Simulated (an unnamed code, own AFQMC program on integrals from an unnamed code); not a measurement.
# MnCH2 (sextet): AFQMC on the coupled-cluster ladder at distance Mn1–C2 = 5.429 Å, def2-SVP

Aim: compute MnCH2 (sextet) with auxiliary-field quantum Monte Carlo on the same integrals as coupled cluster, and set the energies side by side.

Computed with the unnamed code, Gaussian basis, and an in-house AFQMC program on its integrals; all values are calculated. Level: def2-SVP, frozen cores.

Plan: PBE (unrestricted); CCSD(T) on UHF; r2SCAN (unrestricted); CCSDT(Q) on UHF; PBE0 (unrestricted); B3LYP (unrestricted); wB97M-V (unrestricted); B2PLYP (unrestricted); Phaseless AFQMC, CISD trial on UHF; CCSD(T) on ROHF; CCSDT(Q) on ROHF; Phaseless AFQMC, CISD trial on ROHF.

2 further runs of the same task are left out: 2 that didn't finish.

## (1) The geometry

The geometry derives from a PBE0/def2-TZVP stationary point (not a proven minimum). One bond is set to the value named and the two fragments are kept rigid.

4 atoms, charge 0, spin multiplicity 6.

Atoms are counted from 1 here; the program's logs count them from 0.

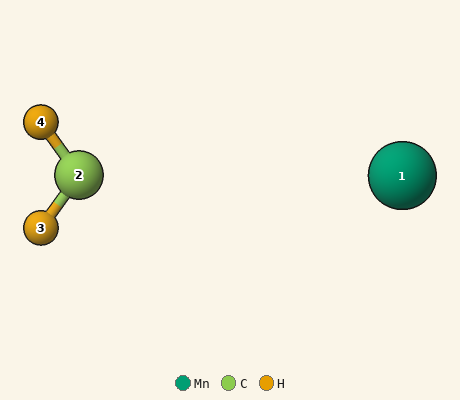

The structure; manganese teal, carbon green, hydrogen amber; atoms are numbered from 1 in the order of the file.

## (2) PBE (unrestricted)

The input, in.yaml:

```yaml
crystal:
  periodic: [false, false, false]
  atoms:
    - {symbol: Mn, position_ang: [0.000000, 0.000000, 4.391053]}
    - {symbol: C, position_ang: [0.000000, 0.000000, -1.037947]}
    - {symbol: H, position_ang: [0.000000, 0.890458, -1.676553]}
    - {symbol: H, position_ang: [0.000000, -0.890458, -1.676552]}
basis:
  gaussian: {orbitals: def2-SVP}
magnetization: {spin_polarized: true, initial_magnetization: 5}
hamiltonian: {xc: {name: PBE}}
output: {orbitals: {seedname: orbitals}}
```

Run with:

```
$ dft run in.yaml --threads 1 --pin off --events-out ev --progress --plain --max-ram 8192MiB --backend cpu
```

The log of the run:

```text
Functional definition: PBE
  name "PBE"
  cite "Perdew, Burke & Ernzerhof, Phys. Rev. Lett. 77, 3865 (1996) doi:10.1103/PhysRevLett.77.3865"
  parent pbe
  parameter kappa = 0.804
  parameter beta = 0.06672455060314922
  exchange = pbe_x(kappa = kappa, mu = beta*pi^2/3)
  correlation = pbe_c(beta = beta)
701 factors; their error is unknown
mean field evaluation 1: about -32354.3993 eV, gradient 4.5e1 eV
mean field evaluation 2: about -32194.7306 eV, gradient 6.9e1 eV
mean field evaluation 4: about -32161.9907 eV, gradient 1.0e2 eV
mean field evaluation 8: about -32368.9470 eV, gradient 9.5e0 eV
mean field evaluation 16: about -32370.7387 eV, gradient 2.7e0 eV
mean field evaluation 32: about -32332.5956 eV, gradient 3.0e1 eV
mean field evaluation 64: about -32324.3295 eV, gradient 5.2e1 eV
mean field evaluation 96: about -32370.8281 eV, gradient 2.7e-1 eV
mean field evaluation 128: about -32366.5724 eV, gradient 1.3e1 eV
mean field evaluation 160: about -32370.2876 eV, gradient 4.7e-6 eV
mean field evaluation 192: about -32370.3314 eV, gradient 2.9e-1 eV
mean field evaluation 224: about -32368.9068 eV, gradient 3.0e-2 eV
mean field evaluation 256: about -32370.3530 eV, gradient 1.4e0 eV
mean field evaluation 288: about -32342.0382 eV, gradient 3.5e1 eV
mean field evaluation 320: about -32366.2345 eV, gradient 6.2e0 eV
mean field -32370.80809596 eV, -1189.6052558047 hartree, gradient 1.6e-5 eV, S^2 9.511143; 24 other end points of the search recorded, 0 dependent functions left out
reference -32370.80814234 eV, -1189.6052575092 hartree; 19, 14 occupied and 36, 41 virtual orbitals, 701 factors
Total energy: -32370.80814234 eV, -1189.6052575092 hartree
```

It took 16 s on 1 thread of AMD EPYC 7R13 (Zen 3), shared host; peak memory 1.6 GiB.

From the report: ⟨S²⟩ of the determinant 9.511 (pure sextet: 8.75). The determinant is far from a pure spin state, so its energy mixes those of several spin states (harmless only where they are near-degenerate, as at dissociation).

## (3) CCSD(T) on UHF

Changes to in.yaml since step 2:

```diff
@@ -10,3 +10,2 @@
 magnetization: {spin_polarized: true, initial_magnetization: 5}
-hamiltonian: {xc: {name: PBE}}
-output: {orbitals: {seedname: orbitals}}
+correlation: {method: ccsd_t, electrons: outside_noble_gas, hamiltonian_folder: ham}
```

Run with:

```
$ dft run in.yaml --threads 1 --pin off --events-out ev --progress --plain --max-ram 24576MiB --backend cuda --devices 0, --max-vram 18GiB
```

The log of the run, cut to the lines that bear on the results:

```text
Functional definition: HF
  name "HF"
  cite "Fock, Z. Phys. 61, 126 (1930) doi:10.1007/BF01340294"
  parent pbe
[...]
607 factors; integrals over basis functions are off by at most 3.9e-4 eV
[...]
mean field -32342.49826050 eV, -1188.5648885405 hartree, gradient 2.7e-6 eV, S^2 9.547851; 29 other end points of the search recorded, 0 dependent functions left out
determinant -32342.49826050 eV, -1188.5648885405 hartree, with singles and doubles -32348.11451728 eV, -1188.7712821707 hartree
determinant -32341.84333466 eV, -1188.5408204599 hartree, with singles and doubles -32347.82995728 eV, -1188.7608247834 hartree
determinant -32341.84051712 eV, -1188.5407169173 hartree, with singles and doubles -32347.84184078 eV, -1188.7612614941 hartree
determinant -32340.78933717 eV, -1188.5020867668 hartree, with singles and doubles -32345.38696834 eV, -1188.6710465959 hartree
[...]
determinant -32341.84333466 eV, -1188.5408204599 hartree, with singles and doubles -32347.87727952 eV, -1188.7625638437 hartree
determinant -32341.84051712 eV, -1188.5407169173 hartree, with singles and doubles -32347.87640804 eV, -1188.7625318173 hartree
determinant -32341.87428205 eV, -1188.5419577556 hartree, with singles and doubles -32347.91667347 eV, -1188.7640115447 hartree
10 core orbitals not correlated: weight in the atoms' cores, before any rotation towards them, 1.000 or more for the frozen orbitals, at most 0.000 for the correlated occupied ones
reference -32342.49826050 eV, -1188.5648885405 hartree; 9, 4 occupied and 36, 41 virtual orbitals, 607 factors
second order -4.59727308 eV of doubles, -0.00000000 eV of singles
cycle   1  -5.64090355 eV  change    8.0e-7 eV  update   4.7e-6
perturbative correction -0.14638236 eV, -0.0053794527 hartree
WARN: the results are in doubt because among natural orbitals the method converges to other amplitudes
Total energy: -32348.28554641 eV, -1188.7775673752 hartree
In doubt: among natural orbitals the method converges to other amplitudes
```

Wall time 27 s (1 × NVIDIA H100 80GB HBM3 with 1 thread of AMD EPYC 7R13 (Zen 3), shared host); peak host memory 1.6 GiB.

From the report: ⟨S²⟩ of the determinant 9.548 (pure sextet: 8.75); correlation -5.7873 eV; T1 0.025; largest double amplitude 0.18. The determinant is far from a pure spin state, so its energy mixes those of several spin states (harmless only where they are near-degenerate, as at dissociation). Mind the lines of doubt at the end of the log.

This run also writes the integrals to the folder ham.

## (4) r2SCAN (unrestricted)

Changes to in.yaml since step 3:

```diff
@@ -10,2 +10,2 @@
 magnetization: {spin_polarized: true, initial_magnetization: 5}
-correlation: {method: ccsd_t, electrons: outside_noble_gas, hamiltonian_folder: ham}
+hamiltonian: {xc: {name: r2SCAN}}
```

Run with:

```
$ dft run in.yaml --threads 1 --pin off --events-out ev --progress --plain --max-ram 8192MiB --backend cpu
```

The log of the run, cut to the lines that bear on the results:

```text
Functional definition: r2SCAN
  name "r2SCAN"
  cite "Furness, Kaplan, Ning, Perdew & Sun, J. Phys. Chem. Lett. 11, 8208 (2020) doi:10.1021/acs.jpclett.0c02405"
  cite "Furness, Kaplan, Ning, Perdew & Sun, J. Phys. Chem. Lett. 11, 9248 (2020) doi:10.1021/acs.jpclett.0c03077"
  parent r2scan
[...]
701 factors; their error is unknown
[...]
mean field -32378.11305240 eV, -1189.8737080026 hartree, gradient 1.7e-5 eV, S^2 9.578937; 18 other end points of the search recorded, 0 dependent functions left out
reference -32378.11307980 eV, -1189.8737090094 hartree; 19, 14 occupied and 36, 41 virtual orbitals, 701 factors
Total energy: -32378.11307980 eV, -1189.8737090094 hartree
```

Run time: 27 s. Hardware: 1 thread of AMD EPYC 7R13 (Zen 3), shared host; peak memory 1.6 GiB.

From the report: ⟨S²⟩ of the determinant 9.579 (pure sextet: 8.75). The determinant is far from a pure spin state, so its energy mixes those of several spin states (harmless only where they are near-degenerate, as at dissociation).

## (5) CCSDT(Q) on UHF

Changes to in.yaml since step 4:

```diff
@@ -10,2 +10,2 @@
 magnetization: {spin_polarized: true, initial_magnetization: 5}
-hamiltonian: {xc: {name: r2SCAN}}
+correlation: {method: ccsdt_q, electrons: outside_noble_gas}
```

Run with:

```
$ dft run in.yaml --threads 1 --pin off --events-out ev --progress --plain --max-ram 24576MiB --backend cuda --devices 0, --max-vram 18GiB
```

The log of the run, cut to the lines that bear on the results:

```text
Functional definition: HF
  name "HF"
  cite "Fock, Z. Phys. 61, 126 (1930) doi:10.1007/BF01340294"
  parent pbe
[...]
1013 factors; integrals over basis functions are off by at most 1.3e-7 eV
[...]
mean field -32342.49830134 eV, -1188.5648900416 hartree, gradient 8.6e-6 eV, S^2 9.547848; 29 other end points of the search recorded, 0 dependent functions left out
determinant -32342.49830134 eV, -1188.5648900416 hartree, with singles and doubles -32348.11456862 eV, -1188.7712840571 hartree
determinant -32341.84336392 eV, -1188.5408215354 hartree, with singles and doubles -32347.82999086 eV, -1188.7608260176 hartree
determinant -32341.84055383 eV, -1188.5407182663 hartree, with singles and doubles -32347.84188127 eV, -1188.7612629821 hartree
determinant -32340.78937022 eV, -1188.5020879812 hartree, with singles and doubles -32345.38701286 eV, -1188.6710482317 hartree
determinant -32340.78851332 eV, -1188.5020564906 hartree, with singles and doubles -32345.38616246 eV, -1188.6710169801 hartree
[...]
determinant -32341.87433205 eV, -1188.5419595931 hartree, with singles and doubles -32347.91673424 eV, -1188.7640137778 hartree
10 core orbitals not correlated: weight in the atoms' cores, before any rotation towards them, 1.000 or more for the frozen orbitals, at most 0.000 for the correlated occupied ones
reference -32342.49830134 eV, -1188.5648900416 hartree; 9, 4 occupied and 36, 41 virtual orbitals, 1013 factors
second order -4.59729221 eV of doubles, -0.00000000 eV of singles
cycle   1  -5.29240211 eV  change   -7.0e-1 eV  update   7.8e-2
[...]
perturbative correction -0.00604043 eV, -0.0002219815 hartree
the amplitudes ended above the screening CCSD energy; trying again from the screening CCSD amplitudes
[...]
cycle  49  -5.57419189 eV  change    7.7e-7 eV  update   3.3e-7
WARN: the amplitudes ended 0.067 eV above the screening CCSD of this reference; another start, from that CCSD's amplitudes, converged but did not end clearly lower
WARN: the results are in doubt because among natural orbitals full CI differs from the method by -0.373 eV
Total energy: -32348.07853442 eV, -1188.7699598247 hartree
In doubt: among natural orbitals full CI differs from the method by -0.373 eV
```

It took 26 s on 1 × NVIDIA H100 80GB HBM3 with 1 thread of AMD EPYC 7R13 (Zen 3), shared host; peak host memory 1.6 GiB.

From the report: ⟨S²⟩ of the determinant 9.548 (pure sextet: 8.75); correlation -5.5802 eV; T1 0.127; largest double amplitude 0.29. The determinant is far from a pure spin state, so its energy mixes those of several spin states (harmless only where they are near-degenerate, as at dissociation). The program marks this result as in doubt; its last lines say why.

## (6) PBE0 (unrestricted)

Changes to in.yaml since step 5:

```diff
@@ -10,2 +10,3 @@
 magnetization: {spin_polarized: true, initial_magnetization: 5}
-correlation: {method: ccsdt_q, electrons: outside_noble_gas}
+hamiltonian: {xc: {name: PBE0}}
+output: {orbitals: {seedname: orbitals}}
```

Run with:

```
$ dft run in.yaml --threads 1 --pin off --events-out ev --progress --plain --max-ram 8192MiB --backend cpu
```

The log of the run, cut to the lines that bear on the results:

```text
Functional definition: PBE0
  name "PBE0"
  cite "Adamo & Barone, J. Chem. Phys. 110, 6158 (1999) doi:10.1063/1.478522"
  cite "Perdew, Burke & Ernzerhof, Phys. Rev. Lett. 77, 3865 (1996) doi:10.1103/PhysRevLett.77.3865"
  parent pbe
[...]
607 factors; integrals over basis functions are off by at most 3.9e-4 eV
[...]
mean field -32372.31087242 eV, -1189.6604818210 hartree, gradient 7.6e-7 eV, S^2 9.509751; 16 other end points of the search recorded, 0 dependent functions left out
reference -32372.31090702 eV, -1189.6604830926 hartree; 19, 14 occupied and 36, 41 virtual orbitals, 607 factors
Total energy: -32372.31090702 eV, -1189.6604830926 hartree
```

Wall time 30 s (1 thread of AMD EPYC 7R13 (Zen 3), shared host); peak memory 1.6 GiB.

From the report: ⟨S²⟩ of the determinant 9.510 (pure sextet: 8.75). The determinant is far from a pure spin state, so its energy mixes those of several spin states (harmless only where they are near-degenerate, as at dissociation).

## (7) B3LYP (unrestricted)

Changes to in.yaml since step 6:

```diff
@@ -10,3 +10,2 @@
 magnetization: {spin_polarized: true, initial_magnetization: 5}
-hamiltonian: {xc: {name: PBE0}}
-output: {orbitals: {seedname: orbitals}}
+hamiltonian: {xc: {name: B3LYP}}
```

Launched as before.

The log of the run, cut to the lines that bear on the results:

```text
Functional definition: B3LYP
  name "B3LYP"
  cite "Stephens, Devlin, Chabalowski & Frisch, J. Phys. Chem. 98, 11623 (1994) doi:10.1021/j100096a001"
  cite "Becke, Phys. Rev. A 38, 3098 (1988) doi:10.1103/PhysRevA.38.3098"
  cite "Lee, Yang & Parr, Phys. Rev. B 37, 785 (1988) doi:10.1103/PhysRevB.37.785"
  cite "Vosko, Wilk & Nusair, Can. J. Phys. 58, 1200 (1980) doi:10.1139/p80-159"
[...]
607 factors; integrals over basis functions are off by at most 3.9e-4 eV
[...]
mean field -32380.43105358 eV, -1189.9588929745 hartree, gradient 6.6e-6 eV, S^2 9.454472; 21 other end points of the search recorded, 0 dependent functions left out
reference -32380.43128945 eV, -1189.9589016428 hartree; 19, 14 occupied and 36, 41 virtual orbitals, 607 factors
Total energy: -32380.43128945 eV, -1189.9589016428 hartree
```

It took 39 s on 1 thread of AMD EPYC 7R13 (Zen 3), shared host; peak memory 1.6 GiB.

From the report: ⟨S²⟩ of the determinant 9.454 (pure sextet: 8.75). The determinant is far from a pure spin state, so its energy mixes those of several spin states (harmless only where they are near-degenerate, as at dissociation).

## (8) wB97M-V (unrestricted)

Changes to in.yaml since step 7:

```diff
@@ -10,2 +10,3 @@
 magnetization: {spin_polarized: true, initial_magnetization: 5}
-hamiltonian: {xc: {name: B3LYP}}
+hamiltonian: {xc: {name: wB97M-V}}
+output: {orbitals: {seedname: orbitals}}
```

The command is unchanged.

The log of the run, cut to the lines that bear on the results:

```text
Functional definition: wB97M-V
  name "wB97M-V"
  cite "Mardirossian & Head-Gordon, J. Chem. Phys. 144, 214110 (2016) doi:10.1063/1.4952647"
  cite "Becke, J. Chem. Phys. 107, 8554 (1997) doi:10.1063/1.475007"
  cite "Vydrov & Van Voorhis, J. Chem. Phys. 133, 244103 (2010) doi:10.1063/1.3521275"
  # Of w^i u^j: cxij and so on, Table III.
[...]
  gx(w, u) = 1 - cx + cx01*u + cx10*w
  gss(w, u) = css00 + css04*u^4 + css10*w + css20*w^2 + css43*w^4*u^3
  gos(w, u) = cos00 + cos10*w + (cos20 + cos21*u)*w^2 + (cos60 + cos61*u)*w^6
[...]
      + integral(e_c_pw_mod_opposite_spin*gos(b97_w_opposite, b97_u_opposite)) + vv10(b, c)
607 factors; integrals over basis functions are off by at most 3.9e-4 eV
118 factors; integrals over basis functions are off by at most 1.6e-4 eV
[...]
mean field -32376.95050543 eV, -1189.8309851895 hartree, gradient 4.5e-5 eV, S^2 9.302311; 10 other end points of the search recorded, 0 dependent functions left out
reference -32376.95055616 eV, -1189.8309870535 hartree; 19, 14 occupied and 36, 41 virtual orbitals, 607 factors
Total energy: -32376.95055616 eV, -1189.8309870535 hartree
```

Wall time 29 s (1 thread of AMD EPYC 7R13 (Zen 3), shared host); peak memory 1.6 GiB.

From the report: ⟨S²⟩ of the determinant 9.302 (pure sextet: 8.75). The determinant is far from a pure spin state, so its energy mixes those of several spin states (harmless only where they are near-degenerate, as at dissociation).

## (9) B2PLYP (unrestricted)

Changes to in.yaml since step 8:

```diff
@@ -10,3 +10,3 @@
 magnetization: {spin_polarized: true, initial_magnetization: 5}
-hamiltonian: {xc: {name: wB97M-V}}
-output: {orbitals: {seedname: orbitals}}
+hamiltonian: {xc: {name: B2PLYP}}
+correlation: {electrons: outside_noble_gas}
```

The command is unchanged.

The log of the run, cut to the lines that bear on the results:

```text
Functional definition: B2PLYP
  name "B2PLYP"
  cite "Grimme, J. Chem. Phys. 124, 034108 (2006) doi:10.1063/1.2148954"
  cite "Becke, Phys. Rev. A 38, 3098 (1988) doi:10.1103/PhysRevA.38.3098"
  cite "Lee, Yang & Parr, Phys. Rev. B 37, 785 (1988) doi:10.1103/PhysRevB.37.785"
[...]
607 factors; integrals over basis functions are off by at most 3.9e-4 eV
[...]
mean field -32369.23748152 eV, -1189.5475367888 hartree, gradient 1.2e-6 eV, S^2 9.485374; 12 other end points of the search recorded, 0 dependent functions left out
10 core orbitals not correlated: weight in the atoms' cores, before any rotation towards them, 1.000 or more for the frozen orbitals, at most 0.000 for the correlated occupied ones
reference -32369.23763026 eV, -1189.5475422547 hartree; 9, 4 occupied and 36, 41 virtual orbitals, 607 factors
second order -5.65034776 eV of doubles, -0.00000000 eV of singles
Total energy: -32370.76322415 eV, -1189.6036067962 hartree
```

It took 22 s on 1 thread of AMD EPYC 7R13 (Zen 3), shared host; peak memory 1.6 GiB.

From the report: ⟨S²⟩ of the determinant 9.485 (pure sextet: 8.75). The determinant is far from a pure spin state, so its energy mixes those of several spin states (harmless only where they are near-degenerate, as at dissociation).

## (10) Phaseless AFQMC, CISD trial on UHF

It reads the integrals that the CCSD(T) run on this determinant wrote.

Run with:

```
$ afqmc ham --method phaseless --trial cisd --walkers 4000 --populations 20 --least-time 60 --time-step 0.005 --steps-per-block 50 --equilibration-blocks 40 --max-blocks 4000 --target-error 0.00043 --factor-cut 1e-05 --start spin_pure --seed 4750 --release-times 0.24,0.6,1.2,1.8,2.6 --release-step 0.04 --release-every 3 --taylor-order 6
```

The log of the run:

```text
orbitals 45  electrons 9 4  factors 353 of 607
reference energy -1188.56488854 Eh
CCSD correlation -0.20730027 Eh in 20 cycles, weight of the determinant in the CISD state 0.8456
energy of the start -1188.800640 Eh
 block  time / (1/Eh)  mean weight  energy / Eh
     1     0.250  0.9994  -1188.780946
     2     0.500  1.0000  -1188.775843
     3     0.750  0.9998  -1188.773929
     4     1.000  0.9999  -1188.773205
     5     1.250  1.0002  -1188.772826
     6     1.500  0.9999  -1188.772798
     7     1.750  1.0002  -1188.772402
     8     2.000  1.0001  -1188.772317
     9     2.250  1.0002  -1188.772320
    10     2.500  0.9999  -1188.772197
    11     2.750  0.9999  -1188.772260
    13     3.250  1.0003  -1188.772185
    15     3.750  1.0001  -1188.771749
    17     4.250  1.0002  -1188.771406
    19     4.750  1.0000  -1188.771539
    21     5.250  1.0002  -1188.771461
    23     5.750  1.0001  -1188.770883
    25     6.250  1.0001  -1188.770925
    27     6.750  0.9999  -1188.770937
    29     7.250  1.0001  -1188.770574
    31     7.750  0.9999  -1188.770550
    33     8.250  1.0002  -1188.770346
    35     8.750  1.0004  -1188.770180
    37     9.250  1.0002  -1188.770108
    39     9.750  1.0006  -1188.770116
    41    10.250  1.0000  -1188.770297
    43    10.750  0.9997  -1188.770471
    45    11.250  1.0003  -1188.769638
    47    11.750  0.9999  -1188.769847
    49    12.250  0.9999  -1188.769337
    51    12.750  0.9997  -1188.769368
    53    13.250  1.0000  -1188.769491
    55    13.750  1.0000  -1188.769768
    57    14.250  1.0002  -1188.770102
    59    14.750  1.0002  -1188.769127
    61    15.250  1.0004  -1188.769728
    63    15.750  1.0002  -1188.769392
    65    16.250  1.0004  -1188.769693
    67    16.750  0.9999  -1188.769904
    69    17.250  1.0001  -1188.769596
    71    17.750  0.9999  -1188.769672
    73    18.250  1.0000  -1188.768949
    75    18.750  1.0003  -1188.769566
    77    19.250  1.0000  -1188.769599
    79    19.750  0.9999  -1188.768543
    81    20.250  1.0003  -1188.768826
    83    20.750  0.9999  -1188.769235
    85    21.250  1.0001  -1188.768880
    87    21.750  1.0003  -1188.769466
    89    22.250  0.9998  -1188.769738
error from the spread of 20 populations
released: time / (1/Eh)  energy / Eh  error  mean overlap
  0.24  -1188.769458  0.000173  0.9995
  0.60  -1188.769437  0.000172  0.9953
  1.20  -1188.769648  0.000149  0.9856
  1.80  -1188.769510  0.000131  0.9807
  2.60  -1188.769604  0.000204  0.9856
energy -1188.769545 +/- 0.000169 Eh
```

Energy -32348.0673 ± 0.0046 eV. Caveats: constraint bias not in the error; other amplitudes.

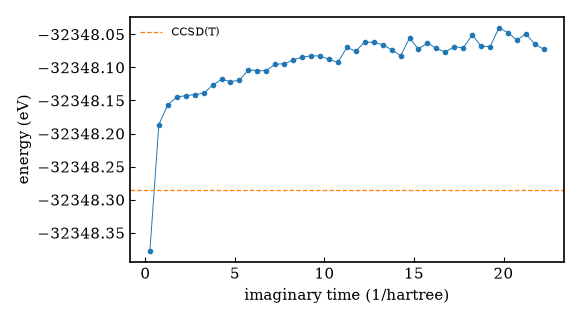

Block energies along the walk.

(Continued in part 2 of 2.)
